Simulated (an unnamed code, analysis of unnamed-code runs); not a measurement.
# MgH2(010): segregation of In_Mg

How does the energy of In_Mg change with depth under the (010) face of MgH2? Model: a cell of 96 host atoms with 1 Mg taken out and 1 In put in, a symmetric slab with vacuum.

Method: plane-wave PAW DFT, PBE; a slab with vacuum, neutral defects, in the unnamed code.

## (1) Set-up

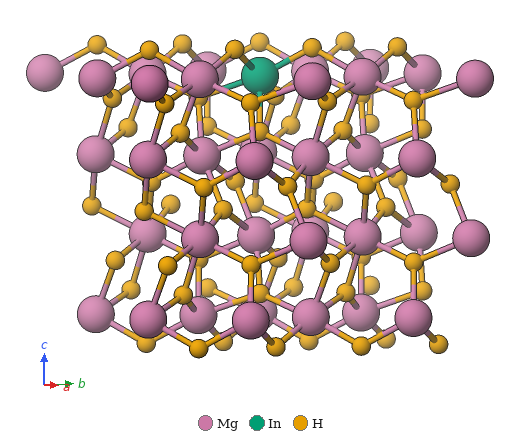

The cell as given, from the side, with the c axis up (magnesium pink, indium teal, hydrogen orange). Bonds to atoms that aren't drawn are left out. Some periodic images of atoms are drawn too.

The cell holds 96 atoms: 31 Mg, 1 In and 64 H. Cell: a = 8.958 Å, b = 10.785 Å, c = 22.000 Å, α = 90.0°, β = 90.0°, γ = 90.0°. It derives from MgH2 (space group Pbcn), repeated 2×2×1. Vacuum lies along c. Nearest the centre at fractional (0.524, 0.337, 0.668): In6 at 0.00 Å, H68 at 1.84 Å, H70 at 1.87 Å, H66 at 1.91 Å, H17 at 2.00 Å, H23 at 2.08 Å, Mg8 at 3.06 Å, H96 at 3.07 Å.

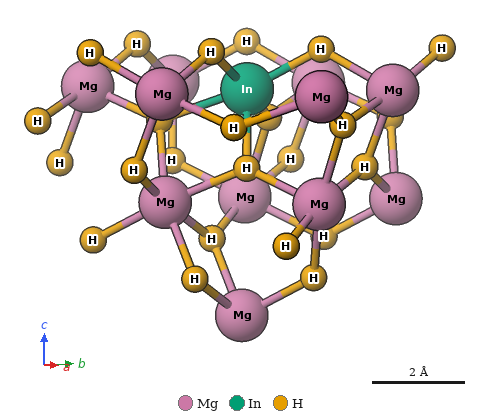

The atoms within 5 Å of the centre.

The cell's shortest repeat is 9.0 Å.

## (2) The clean slab

The slab is cut stoichiometric, symmetric and without a dipole, at the in-plane lattice of the database's bulk structure, and all its atoms relax. Miller indices refer to pymatgen's conventional standard cell, whose axes can be ordered otherwise than in the space-group symbol.

Input file slab/input.yaml:

```yaml
crystal:
  lattice:
    - [4.479072, 0.0, 0.0]
    - [0.0, 5.392622, 0.0]
    - [0.0, 0.0, 22.0]
  atoms:
    - { symbol: Mg, position: [0.5, 0.8315276, 0.3331078] }
    - { symbol: Mg, position: [1.0, 0.6684724, 0.4443693] }
    - { symbol: Mg, position: [0.5, 0.1684724, 0.4443693] }
    - { symbol: Mg, position: [1.0, 0.3315276, 0.3331078] }
    - { symbol: Mg, position: [0.5, 0.8315276, 0.5556307] }
    - { symbol: Mg, position: [1.0, 0.6684724, 0.6668922] }
    - { symbol: Mg, position: [0.5, 0.1684724, 0.6668922] }
    - { symbol: Mg, position: [1.0, 0.3315276, 0.5556307] }
    - { symbol: H, position: [0.7276925, 0.8910687, 0.4065821] }
    - { symbol: H, position: [0.2276925, 0.6089313, 0.370895] }
    - { symbol: H, position: [0.7723075, 0.6089313, 0.2953207] }
    - { symbol: H, position: [0.2723075, 0.8910687, 0.4821564] }
    - { symbol: H, position: [0.7276925, 0.1089313, 0.2953207] }
    - { symbol: H, position: [0.2276925, 0.3910687, 0.4821564] }
    - { symbol: H, position: [0.7723075, 0.3910687, 0.4065821] }
    - { symbol: H, position: [0.2723075, 0.1089313, 0.370895] }
    - { symbol: H, position: [0.7276925, 0.8910687, 0.629105] }
    - { symbol: H, position: [0.2276925, 0.6089313, 0.5934179] }
    - { symbol: H, position: [0.7723075, 0.6089313, 0.5178436] }
    - { symbol: H, position: [0.2723075, 0.8910687, 0.7046793] }
    - { symbol: H, position: [0.7276925, 0.1089313, 0.5178436] }
    - { symbol: H, position: [0.2276925, 0.3910687, 0.7046793] }
    - { symbol: H, position: [0.7723075, 0.3910687, 0.629105] }
    - { symbol: H, position: [0.2723075, 0.1089313, 0.5934179] }
basis:
  ecutwfc: 420
  xc_grid: 2
hamiltonian:
  xc: pbe
kpoints:
  mp_grid: { grid: [4, 4, 1] }
scf:
  occupations: { method: fermi_dirac, width: 0.01 }
  max_iter: 100
relax:
  f_tol: 0.01
  max_steps: 100
  random_displacement: { amplitude: 0.03, seed: 7060 }
output:
  forces: true
  eigenvalues: true
```

On the command line:

```sh
dft run input.yaml --threads 4 --pin off --max-ram 18841MiB --backend cpu --events-out ev --progress --plain --runs-dir out
```

Numbers of over 12 decimals in the logs are rounded to 6 here.

The program printed:

```text
[... repeated set-up lines and file paths are left out, and long positions are rounded to six places ...]
The last accepted step is kept in <dir> (removed where the run ends without a failure and the disk answers)
Engine: dft, aarch64-unknown-linux-gnu
Pseudopotentials: kind: paw
Pseudopotential: Mg, paw, valence charge 10, recommended cutoff 420 eV (normal), Mg.paw
Pseudopotential: H, paw, valence charge 1, recommended cutoff 420 eV (normal), H.paw
Functional definition: PBE
  parameter kappa = 0.804
  parameter beta = 0.066725
  exchange = pbe_x(kappa = kappa, mu = beta*pi^2/3)
  correlation = pbe_c(beta = beta)
Crystal: 24 atoms, lattice volume = 531.387 Å³
Basis set: ecut = 420 eV, 10413 PW (Γ), exchange–correlation on 60×80×300 points (8 copies of the dense FFT grid, shifted against one another)
Bands: 72, of which v1, the nominal top of the filled ones, is band 48 counted from 1 (47 counted from 0)
Symmetry: 1 space group operations
k-points: 10 of 16 (time reversal used)
Non-local potential: Mg, projectors of the file, l = 0: 3, l = 1: 2, l = 2: 1
Non-local potential: H, projectors of the file, l = 0: 2, l = 1: 1
PAW form: soft (Blöchl's): semilocal exchange-correlation on the pseudo side does not see the compensation charge
PAW one-centre angular grid: Mg, 110 points (default); XC on 64 Gauss nodes
PAW one-centre angular grid: H, 110 points (default); XC on 64 Gauss nodes
Initial density: superposition of atomic densities (neutral atoms: chi_scale 0, normalization atom), corrected by the library's trained network
Initial wavefunctions: pseudopotential atomic-orbital guess
Functional: x = pbe(κ = 0.804, μ = 0.219515), c = pbe(β = 0.066725)
SCF iter   1: F=—  HF=-15646.346446 eV  |F-HF|=—  |Δ(HF+E_count)|=         —  Δρ=9.81e-4  dr2=2.34e-2  ethr=1.77e-3  ⟨swp⟩=7.8  Hψ=3335  notcnv=0  defer=65
preconditioner: auto → Resta (q_TF=auto, 2.051 Å⁻¹)  ε∞=2.0  [insulator: Δε(μ)=2.059 eV  Ē_g=8.918 eV  σ=0.010 eV  W_gap=1.00  n_scr=86 (ndim 8)  ℏωp=9.1 eV  f_vac=0.495  D(μ)=0.00/eV (n_scr^D=0)  ε∞_Penn≈2.0  vacuum switching on, ρ_ref=5.8e-3 e/Å³]
SCF iter   2: F=—  HF=-15646.343979 eV  |F-HF|=—  |Δ(HF+E_count)|=   2.47e-3  Δρ=5.01e-4  dr2=3.36e-3  ethr=2.44e-5  ⟨swp⟩=2.9  Hψ=1037  notcnv=0  defer=188
SCF iter   3: F=—  HF=-15646.344877 eV  |F-HF|=—  |Δ(HF+E_count)|=   8.98e-4  Δρ=2.33e-4  dr2=4.14e-4  ethr=3.50e-6  ⟨swp⟩=2.7  Hψ=751  notcnv=0  defer=188
SCF iter   4: F=—  HF=-15646.345329 eV  |F-HF|=—  |Δ(HF+E_count)|=   4.52e-4  Δρ=6.28e-5  dr2=3.67e-5  ethr=4.31e-7  ⟨swp⟩=2.2  Hψ=827  notcnv=0  defer=188
iter 5 did not close the SCF: its close was put off for the readings that it lacked (scf_convergence_deferred on its scf_iter line)
[...]
Internal energy: -15646.960403 eV  (E = F + TS)
E sigma→0 (E₀):  -15646.960403 eV
Fermi energy:    -0.298362 eV
--- Per-component energies (eV) ---
  E_band       = -3415.897040
  E_kinetic    = 828.030933
  E_local      = -53156.735247  (includes V_loc(G=0)·N_el)
  E_nonlocal   = 784.427297
  E_hartree    = 24424.710703
  E_xc         = -378.140601
  E_vxc        = -487.813256  (∫ρ·V_xc dr)
  E_paw        = -2346.793524  (= ΣΔE_a)
  E_vpaw       = -233.217658  (= ΣTr[D̂ρ^β])
  E_aug_tail   = -0.020166  (compensation charges beyond the density's cutoff)
  E_ewald      = 14197.560202
  E_smearing   = -0.000000  (= −TS)
  E_closure    = -0.000000  (closes the sum)
  Σ components = -15646.960403   (vs F -15646.960403, Δ=0.00e0)
--- Forces (eV/Å), atoms counted from 1 ---
  atom   1  Mg    -0.00082208     0.00421228     0.00230750
  atom   2  Mg     0.00220993     0.00073665     0.00172151
  atom   3  Mg    -0.00248212     0.00030156     0.00109380
  atom   4  Mg     0.00163774     0.00414821     0.00243624
  atom   5  Mg     0.00184756    -0.00049382    -0.00077517
  atom   6  Mg    -0.00111042    -0.00452848    -0.00110049
  atom   7  Mg     0.00155995    -0.00570310    -0.00215610
  atom   8  Mg    -0.00247343    -0.00025793    -0.00112326
[...]
atom  21  H     -0.00185740    -0.00218540    -0.00020274
  atom  22  H     -0.00237610     0.00278835     0.00039241
  atom  23  H      0.00362017     0.00489196     0.00039893
  atom  24  H      0.00214977    -0.00066059     0.00160757
  max |Σ_I F_I| component: 9.23e-6 eV/Å
--- Band table (eV; the first three rows and the last of 10) ---
  k-point 0: bands = ["-76.0890", "-76.0882", "-76.0876", "-76.0874", [... 64 left out ...] "6.1695", "6.5819", "6.5826", "6.9500"]
  k-point 1: bands = ["-76.0889", "-76.0883", "-76.0876", "-76.0874", [... 64 left out ...] "6.2525", "6.3047", "6.3099", "6.6532"]
  [... further k-points left out ...]
--- Relaxed structure (6 steps of the walk, 6 accepted, 0 SCFs on fresh bases) ---
  F+E_penalty+E_count = -15646.96040348 eV   max|allowed force component| = 5.703e-3 eV/Å
  atoms:
    - { symbol: Mg, position: [0.548440, 0.825724, 0.331735] }
    - { symbol: Mg, position: [1.010749, 0.662896, 0.443179] }
    - { symbol: Mg, position: [0.491838, 0.162924, 0.443183] }
    - { symbol: Mg, position: [0.953992, 0.325713, 0.331728] }
    - { symbol: Mg, position: [0.510780, 0.837705, 0.556424] }
    - { symbol: Mg, position: [1.048508, 0.674959, 0.667865] }
    - { symbol: Mg, position: [0.454019, 0.174980, 0.667874] }
    - { symbol: Mg, position: [0.991840, 0.337679, 0.556427] }
    - { symbol: H, position: [0.731733, 0.886871, 0.408631] }
    - { symbol: H, position: [0.207541, 0.623766, 0.363159] }
    - { symbol: H, position: [0.711931, 0.557923, 0.291985] }
    - { symbol: H, position: [0.273984, 0.889557, 0.481791] }
    - { symbol: H, position: [0.790525, 0.057913, 0.291970] }
    - { symbol: H, position: [0.228637, 0.389607, 0.481803] }
    - { symbol: H, position: [0.770761, 0.386970, 0.408622] }
    - { symbol: H, position: [0.295051, 0.123879, 0.363155] }
[...]
- { symbol: H, position: [0.728635, 0.111002, 0.517803] }
    - { symbol: H, position: [0.290514, 0.442725, 0.707634] }
    - { symbol: H, position: [0.795095, 0.376646, 0.636459] }
    - { symbol: H, position: [0.270787, 0.113647, 0.590986] }
[key lines of the parts left out:]
SCF converged after 5 iterations
Free energy (F): -15646.960403 eV
```

It took 59 s on 4 threads of Arm Neoverse V1, shared host; peak memory 1.1 GiB; 3.8 min of CPU time.

Relaxation path:

```
step  energy less that of the first step (eV)  largest force component (eV/Å)
   1                                   0.0000                          0.9707
   2                                  -0.4858                          0.2792
   3                                  -0.5762                          0.1709
   4                                  -0.6127                          0.0326
   5                                  -0.6149                          0.0091
   6                                  -0.6151                          0.0057
```

The atoms that moved most (Å, from the sites as typed, ahead of the random displacement, the mean shift of all atoms taken out):

```
atom      dx      dy      dz  length
 H20  -0.276   0.277   0.069   0.397
 H11  -0.276  -0.277  -0.069   0.397
 H22   0.276   0.277   0.069   0.397
 H13   0.276  -0.277  -0.069   0.397
 Mg4  -0.212  -0.033  -0.026   0.216
 Mg7  -0.212   0.033   0.026   0.216
 Mg6   0.212   0.033   0.026   0.216
 Mg1   0.211  -0.033  -0.026   0.215
```

The relaxed structure:

```xyz
24
Lattice="4.4791 0.0000 0.0000 0.0000 5.3926 0.0000 0.0000 0.0000 22.0000" Properties=species:S:1:pos:R:3
Mg    2.4565    4.4528    7.2982
Mg    4.5272    3.5747    9.7499
Mg    2.2030    0.8786    9.7500
Mg    4.2730    1.7564    7.2980
Mg    2.2878    4.5174   12.2413
Mg    4.6963    3.6398   14.6930
Mg    2.0336    0.9436   14.6932
Mg    4.4425    1.8210   12.2414
H     3.2775    4.7826    8.9899
H     0.9296    3.3637    7.9895
H     3.1888    3.0087    6.4237
H     1.2272    4.7970   10.5994
H     3.5408    0.3123    6.4233
H     1.0241    2.1010   10.5997
H     3.4523    2.0868    8.9897
H     1.3216    0.6680    7.9894
H     3.1696    4.7283   14.0017
H     1.0381    3.3096   13.0016
H     3.4665    3.2950   11.3919
H     0.9493    5.0840   15.5678
H     3.2636    0.5986   11.3917
H     1.3012    2.3875   15.5679
H     3.5613    2.0311   14.0021
H     1.2129    0.6129   13.0017
```

With the common shift taken out, atoms move by up to 0.40 Å from the bulk-cut sites, and by up to 0.17 Å along the normal.

On a dense mesh the slab's energy differs by under 1 meV an atom, so the sampling is kept; the layers are compared at one sampling, where most of this error should cancel, which was not tested.

## (3) Does the supercell reconstruct?

The clean supercell is relaxed from displaced atoms, since a reconstruction that only the larger cell allows would otherwise be counted to the defect.

Input file pristine.relax/input.yaml:

```yaml
crystal:
  lattice:
    - [8.958144, 0.0, 0.0]
    - [0.0, 10.785244, 0.0]
    - [0.0, 0.0, 22.0]
  atoms:
    - { symbol: Mg, position: [0.2742198, 0.41286188, 0.33173534] }
    - { symbol: Mg, position: [0.50537464, 0.33144803, 0.44317867] }
    - { symbol: Mg, position: [0.24591889, 0.08146193, 0.44318299] }
    - { symbol: Mg, position: [0.47699623, 0.16285626, 0.33172848] }
[... 86 atom lines left out ...]
    - { symbol: H, position: [0.88697188, 0.80551154, 0.517815] }
    - { symbol: H, position: [0.60597457, 0.97138201, 0.70762614] }
    - { symbol: H, position: [0.86431756, 0.5555009, 0.51780335] }
    - { symbol: H, position: [0.64525692, 0.72136274, 0.70763354] }
    - { symbol: H, position: [0.89754739, 0.68832297, 0.63645913] }
    - { symbol: H, position: [0.63539337, 0.55682362, 0.5909855] }
basis:
  ecutwfc: 420
  xc_grid: 2
hamiltonian:
  xc: pbe
kpoints:
  mp_grid: { grid: [2, 2, 1] }
scf:
  occupations: { method: fermi_dirac, width: 0.01 }
  max_iter: 80
output:
  forces: true
relax:
  f_tol: 0.015
  max_steps: 80
  random_displacement: { amplitude: 0.05, seed: 7069 }
```

The program printed:

```text
[...]
Crystal: 96 atoms, lattice volume = 2125.547 Å³
Basis set: ecut = 420 eV, 41501 PW (Γ), exchange–correlation on 120×150×300 points (8 copies of the dense FFT grid, shifted against one another)
Bands: 288, of which v1, the nominal top of the filled ones, is band 192 counted from 1 (191 counted from 0)
Symmetry: 1 space group operations
k-points: 4
[...]
SCF iter   1: F=—  HF=-62587.255510 eV  |F-HF|=—  |Δ(HF+E_count)|=         —  Δρ=8.20e-4  dr2=3.59e-2  ethr=1.77e-3  ⟨swp⟩=7.8  Hψ=5229  notcnv=0  defer=195
[...]
SCF iter   6: F=-62587.263114 eV  HF=-62587.263114 eV  |F-HF|=3.71e-7  |Δ(HF+E_count)|=   4.23e-6  Δρ=2.16e-6  dr2=1.27e-7  ethr=5.54e-10  ⟨swp⟩=2.0  Hψ=2972  notcnv=0
SCF 1 converged in 6 iterations: F = -62587.263114 eV  dr2 = 1.27e-7
[...]
- { symbol: Mg, position: [0.227134, 0.087284, 0.667840] }
    - { symbol: Mg, position: [0.495824, 0.168695, 0.556392] }
    - { symbol: H, position: [0.365751, 0.443618, 0.408658] }
    - { symbol: H, position: [0.103683, 0.311966, 0.363253] }
    - { symbol: H, position: [0.355640, 0.279098, 0.292005] }
    - { symbol: H, position: [0.136859, 0.445011, 0.481833] }
    - { symbol: H, position: [0.395367, 0.029197, 0.291969] }
    - { symbol: H, position: [0.114264, 0.194931, 0.481811] }
    - { symbol: H, position: [0.385359, 0.193681, 0.408623] }
    - { symbol: H, position: [0.147699, 0.061999, 0.363142] }
[...]
- { symbol: Mg, position: [0.755307, 0.918670, 0.556407] }
    - { symbol: Mg, position: [1.024208, 0.837323, 0.667879] }
    - { symbol: Mg, position: [0.727042, 0.587276, 0.667794] }
    - { symbol: Mg, position: [0.995827, 0.668710, 0.556409] }
[...]
- { symbol: H, position: [0.864121, 0.555474, 0.517778] }
    - { symbol: H, position: [0.644921, 0.721045, 0.707572] }
    - { symbol: H, position: [0.897525, 0.688445, 0.636460] }
    - { symbol: H, position: [0.635176, 0.556654, 0.590996] }
[key lines of the parts left out:]
SCF converged after 5 iterations
Free energy (F): -62587.841710 eV
Fermi energy:    -0.298140 eV
```

Wall time 2.3 min (4 threads); peak memory 8.6 GiB.

Atoms end at most 0.01 Å from the small cell's positions, so the small cell's structure is at least a local minimum.

[end of part 1 of 3]

[Logs are printed without paths, hosts, clocks, repeated set-up lines and the standing remarks that a program may print on its own settings, such as how far it seeks lower states.]

[Hosts, paths, dates, database ids (printed as entryN), source tags and the programs' standing remarks are cut or masked in the printed files.]

[Maps of the electrostatic potential energy from the unnamed code leave out the sawtooth potential of an applied field or a dipole correction, so their vacuum need not be flat.]
